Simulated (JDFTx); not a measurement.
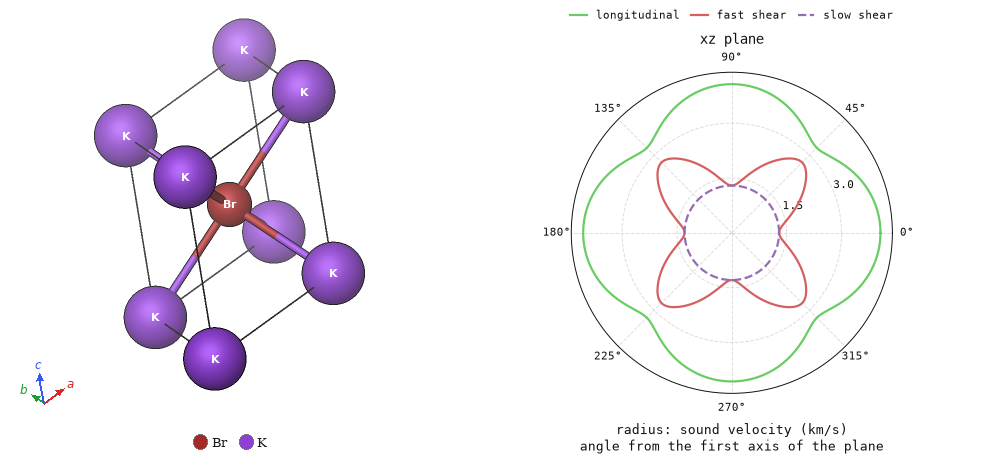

The picture above shows the sound velocities against the direction of travel in the xz plane, from the elastic constants and the density for KBr, space group Fm-3m (No. 225). The cell is drawn beside the plot.

Starting cell:
```xyz
2
Lattice="0.0000 3.1849 3.1849 3.1849 0.0000 3.1849 3.1849 3.1849 0.0000" Properties=species:S:1:pos:R:3 pbc="T T T"
Br    3.1849    3.1849    3.1849
K     0.0000    0.0000    0.0000
```

Calculation (JDFTx 1.7.0 (patched build)): plane-wave DFT, no spin polarisation; elastic constants in Voigt order on the axes of the given cell. Level: LDA.

- k mesh: 6×6×6
- occupations: Fermi–Dirac
- smearing width: 0.05 eV
- potentials: PseudoDojo SR LDA 0.4.1 standard
- wave cutoff: 979.6 eV
- density cutoff: 7837 eV

**How fast does sound travel along the Cartesian axes?**

Along x the longitudinal wave runs at 4.06 km/s and the transverse ones at 1.29 and 1.29 km/s, the same along y and z; along x + y they run at 3.28, 2.72 and 1.29 km/s (density 3.06 g/cm³).
